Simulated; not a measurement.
# The substitutional impurity Ge_Si in SiC (P6_3mc) at charge 0, part 2 of 2

How does the lattice of SiC (P6_3mc) respond to Ge_Si at charge 0, and which states lie at the filling edge? The model is a cell of 108 host atoms with 1 Si taken out and 1 Ge put in.

Plane-wave PAW DFT, r2SCAN; relaxation and single points of a defect supercell.

So far: Starting point; Relaxing the atoms, r2SCAN.

### 3. Levels and charges at this geometry

Level of this step: plane-wave PAW DFT, r2SCAN; single point of a neutral defect supercell on the structure relaxed with r2SCAN; PAW set soft_1.

Defect states can disperse in a cell of this size, so the energy is taken again at a 2×2×2 shifted mesh, on the relaxed structure. This run also reports how far each state near the gap is spread.

The sampling is now a 2×2×2 shifted mesh.

q0.point/input.yaml

```yaml
crystal:
  checkpoint: "../q0.relax.run"
  host: checkpoint
basis:
  ecutwfc: 500
  xc_grid: 2
hamiltonian:
  xc: r2scan
  pseudopotentials: { kind: paw, paw: { folder: soft_1 } }
kpoints:
  mp_grid: { grid: [2, 2, 2], shift: [0.5, 0.5, 0.5] }
scf:
  occupations: { method: fermi_dirac, width: 0.01 }
  max_iter: 60
output:
  forces: true
  eigenvalues: true
  charged_corrections:
    epsilon: [7.09, 7.09, 7.35]
    static_epsilon: [10.43, 10.43, 10.95]
    defect_position: [0.666667, 0.666667, 0.499722]
  eigenstates: { localisation: true }
  populations: true
  band_densities: [{ bands: [v1, v1] }, { bands: [c1, c1] }]
  write_density: true
  write_potential: true
  volumetric_format: npy
  elf: true
checkpoint:
  read: "../q0.relax.run"
  write: "../q0.point.run"
  compress: false
  write_wavefunctions: false
  write_every: 100000
```

Launch:

```sh
$ dft run input.yaml --threads 4 --pin off --max-ram 15073MiB --backend cpu --events-out ev --progress --plain --runs-dir out
```

Numbers of over 12 decimals in the logs are rounded to 6 here.

What it wrote:

```text
[...]
crystal.checkpoint: the structure is that of <dir>, a `relax` run, at its step 6: its result, under r2scan at a charge of 0 e; 108 atoms read, 0 with a starting moment; crystal.structure_sha256 for this input is
[...]
Crystal: 108 atoms, lattice volume = 1116.095 Å³
Basis set: ecut = 500 eV, 28399 PW (Γ), exchange–correlation on 144×144×240 points (8 copies of the dense FFT grid, shifted against one another)
Bands: 329, of which v1, the nominal top of the filled ones, is band 221 counted from 1 (220 counted from 0)
Symmetry: 1 space group operations
[...]
k-points: 4 of 8 (time reversal used)
[...]
SCF iter   7: F=-51794.387184 eV  HF=-51794.387184 eV  |F-HF|=6.77e-10  |Δ(HF+E_count)|=   5.03e-8  Δρ=8.06e-7  dr2=7.12e-9  dr2_τ=4.66e-10  ethr=2.26e-11  ⟨swp⟩=8.0  Hψ=7127  notcnv=0
SCF 1 converged in 7 iterations: F = -51794.387184 eV  dr2 = 7.12e-9
[...]
SCF converged after 7 iterations
Free energy (F): -51794.387184 eV
[...]
Internal energy: -51794.387184 eV  (E = F + TS)
E sigma→0 (E₀):  -51794.387184 eV
Fermi energy:    10.771015 eV
[...]
--- Forces (eV/Å), atoms counted from 1 ---
  atom   1  Si     0.04346670    -0.02315217     0.03295384
  atom   2  Si    -0.04054216     0.02440523     0.03575705
  [... 2 atoms left out ...]
  atom   5  Si     0.05771302     0.01335294     0.02925212
  [... 23 atoms left out ...]
  atom  29  Si     0.02687122    -0.02038348     0.03578964
  [... 23 atoms left out ...]
  atom  53  Si     0.01905419    -0.05215899     0.02945621
  [... 5 atoms left out ...]
  atom  59  C      0.04483258     0.05352977     0.00840665
  [... 11 atoms left out ...]
  atom  71  C     -0.06105504     0.03235860    -0.01861495
  [... 5 atoms left out ...]
  atom  77  Si     0.03087844    -0.02832308     0.02931604
  [... 11 atoms left out ...]
  atom  89  Si     0.03206598    -0.01099839     0.03551756
  [... 11 atoms left out ...]
  atom 101  Ge     0.01193559    -0.00754895     0.01046534
  [... 2 atoms left out ...]
  atom 104  C      0.07614151    -0.03847416    -0.06325072
  [... 2 atoms left out ...]
  atom 107  C     -0.03051797    -0.07462143     0.00200066
  [... 1 atom left out ...]
  max |Σ_I F_I| component: 7.31e-2 eV/Å
--- Band table (eV) ---
[...]
[... further k-points left out ...]
--- Löwdin populations: 108 sites ---
  site symbol       q [e]
     0     Si      2.9327
     1     Si      2.9333
  [... 2 atoms left out ...]
     4     Si      2.9424
  [... 23 atoms left out ...]
    28     Si      2.9435
  [... 23 atoms left out ...]
    52     Si      2.9424
  [... 5 atoms left out ...]
    58      C      4.9315
  [... 11 atoms left out ...]
    70      C      4.9310
  [... 5 atoms left out ...]
    76     Si      2.9434
  [... 11 atoms left out ...]
    88     Si      2.9435
  [... 11 atoms left out ...]
   100     Ge     13.1628
  [... 2 atoms left out ...]
   103      C      4.9376
  [... 2 atoms left out ...]
   106      C      4.9315
  [... 1 atom left out ...]
  spilling = 0.009864 (of n_electrons = 442.000000)
--- Band densities, each state counted as filled ---
  window                                       electrons  max residual (eV)  cut levels
  bands: [v1, v1]                               2.000000             1.4e-9           0
  bands: [c1, c1]                               2.000000             3.9e-4           0
```

It took 3.9 min on 4 threads of Arm Neoverse V1, shared host; peak memory 8.1 GiB; 15 min of CPU time.

The column dr2 measures how far the density is from self-consistency, as an energy; F and HF (Harris–Foulkes) agree once it is small.

Under r2SCAN at a 2×2×2 shifted mesh the largest force component on this structure is 0.08 eV/Å.

From eigenstates.tsv, first k-point; energies on the run's zero. The participation number counts the atoms that a state is spread over, of 108; bands count from 0.

| spin | band | energy (eV) | occupation | participation | largest share on | share |
| --- | --- | --- | --- | --- | --- | --- |
| both | 215 | 8.719 | 2.00 | 79.6 | C33 | 0.02 |
| both | 216 | 8.857 | 2.00 | 72.9 | C19 | 0.02 |
| both | 217 | 8.982 | 2.00 | 74.6 | C81 | 0.02 |
| both | 218 | 8.995 | 2.00 | 73.8 | C104 | 0.03 |
| both | 219 | 9.078 | 2.00 | 82.3 | C71 | 0.02 |
| both | 220 | 9.214 | 2.00 | 82.3 | C71 | 0.02 |
| both | 221 | 12.312 | 0.00 | 100.0 | Si16 | 0.02 |
| both | 222 | 12.328 | 0.00 | 100.4 | Si100 | 0.02 |
| both | 223 | 12.595 | 0.00 | 97.5 | Si3 | 0.02 |
| both | 224 | 12.607 | 0.00 | 94.5 | Si15 | 0.02 |
| both | 225 | 12.880 | 0.00 | 105.8 | Si4 | 0.01 |

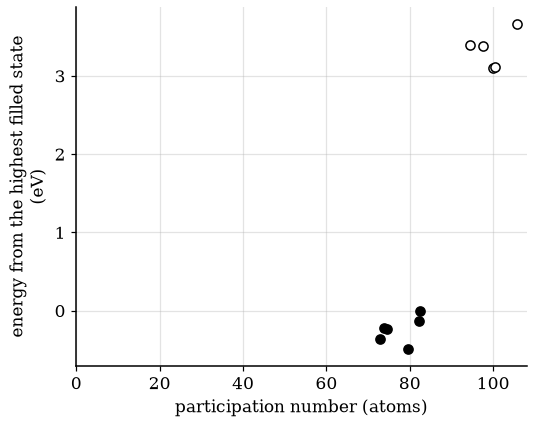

States next to the filling edge at the first k-point: energy against spread. Filled marks are occupied, open marks empty.

Under r2SCAN at the first k-point of a 2×2×2 shifted mesh, the highest filled state is spread over 82 of 108 atoms, and the lowest empty one, 3.10 eV above it, is spread over 100 of 108 atoms.

Löwdin populations of the atoms near the centre, and their excess over far atoms of the same element, which can also hold differences between inequivalent host sites (the log counts sites from 0):

| atom | distance from the centre (Å) | electrons | excess |
| --- | --- | --- | --- |
| Ge101 | 0.00 | 13.163 | - |
| C71 | 1.95 | 4.931 | -0.046 |
| C107 | 1.95 | 4.932 | -0.046 |
| C59 | 1.95 | 4.931 | -0.046 |
| C104 | 1.96 | 4.938 | -0.040 |
| Si29 | 3.09 | 2.943 | 0.001 |
| Si89 | 3.09 | 2.944 | 0.001 |
| Si5 | 3.09 | 2.942 | 0.000 |

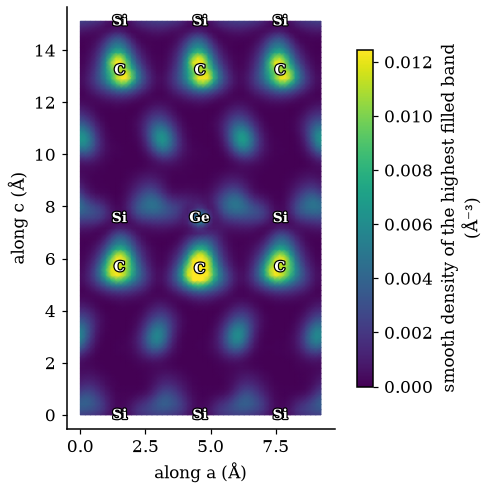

Smooth density of the highest filled band in the ac plane at fractional y = 0.667, through the centre, with atoms of Si and C and Ge within 0.45 Å of it.

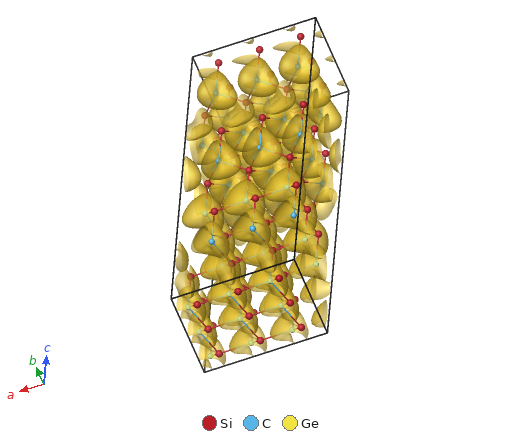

Surface of smooth density of the highest filled band = 0.0027 Å⁻³, which holds about 70 % of the integral of its size.

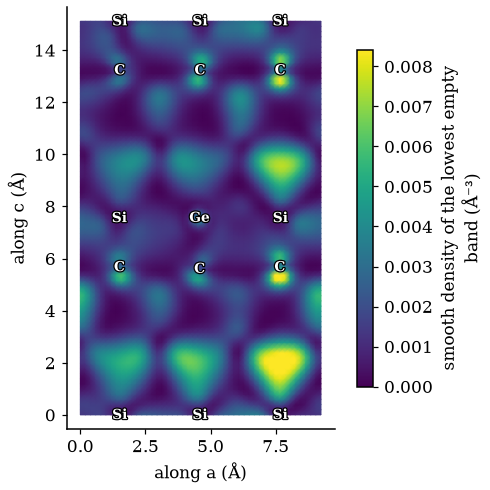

Smooth density of the lowest empty band in the ac plane at fractional y = 0.667, through the centre, with atoms of Si and C and Ge within 0.45 Å of it.

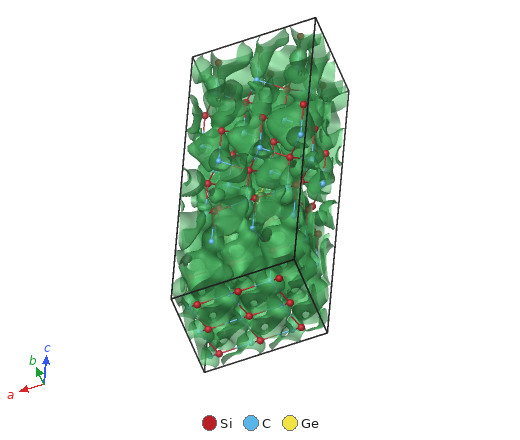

Surface of smooth density of the lowest empty band = 0.0018 Å⁻³, which holds about 70 % of the integral of its size.

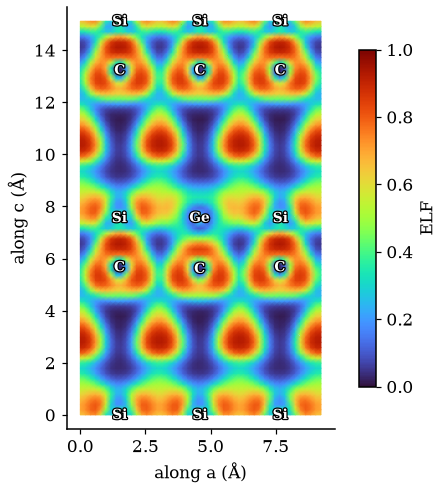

ELF in the ac plane at fractional y = 0.667, through the centre, with atoms of Si and C and Ge within 0.45 Å of it. It is the smooth field of the valence electrons, not physical close to the nuclei.

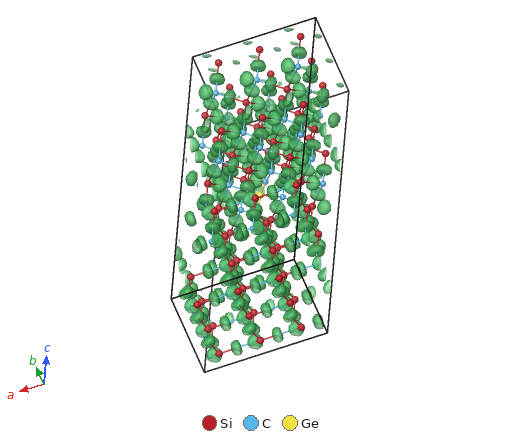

Surface of ELF = 0.85.

### 4. Results

```
charge                                                                 : 0
total moment                                                           : none, the run has no spin polarisation
energy gained in the first finished relaxation of this state as set up : 3.66 eV, from the randomly displaced start
largest displacement from the ideal sites                              : 0.07 Å
neighbours of Ge101                                                    : C 1.95, C 1.95, C 1.95, C 1.96, Si 3.09, Si 3.09, Si 3.09, Si 3.09, Si 3.09, Si 3.09, Si 3.10, Si 3.10, Si 3.10, Si 3.10 Å
move of Ge101 off its site                                             : 0.00 Å
highest filled state at the first k-point                              : spread over 82 of 108 atoms
lowest empty state at the first k-point                                : 3.10 eV above it, spread over 100 of 108 atoms
```

What this shows: At charge 0 the cell relaxes by 3.66 eV from its start (a figure that depends in part on that start) in its first finished relaxation; after the last one (r2SCAN) atoms stand up to 0.07 Å from the ideal sites; at the first k-point the highest filled state is spread over 82 of 108 atoms and the lowest empty one lies 3.10 eV above it. place-levels (r2SCAN) holds charge 0 at 0 μB, and puts (+1/0) at 0.00 eV (with band filling) and (0/−1) at 2.40 eV (with band filling) above the valence top, with a gap of 2.37 eV. The energy fell by 3.663 eV from the randomly displaced start; against the sites as typed, C107 ends farthest off, by 0.07 Å, once the mean shift is taken out. Keep in mind: r2SCAN makes the gap too small and tends to spread out bound carriers.

[Logs are printed without paths, hosts, clocks, repeated set-up lines and the standing remarks that a program may print on its own settings, such as how far it seeks lower states.]

[Hosts, paths, dates, database ids (printed as entryN), source tags and the programs' standing remarks are cut or masked in the printed files.]

[A defect's name tells the site on which it was built; relaxed atoms can leave that site.]

[For some hosts the program warned that the k-mesh of the response run may be too coarse for force constants and the static dielectric constant; such warnings are not shown here.]
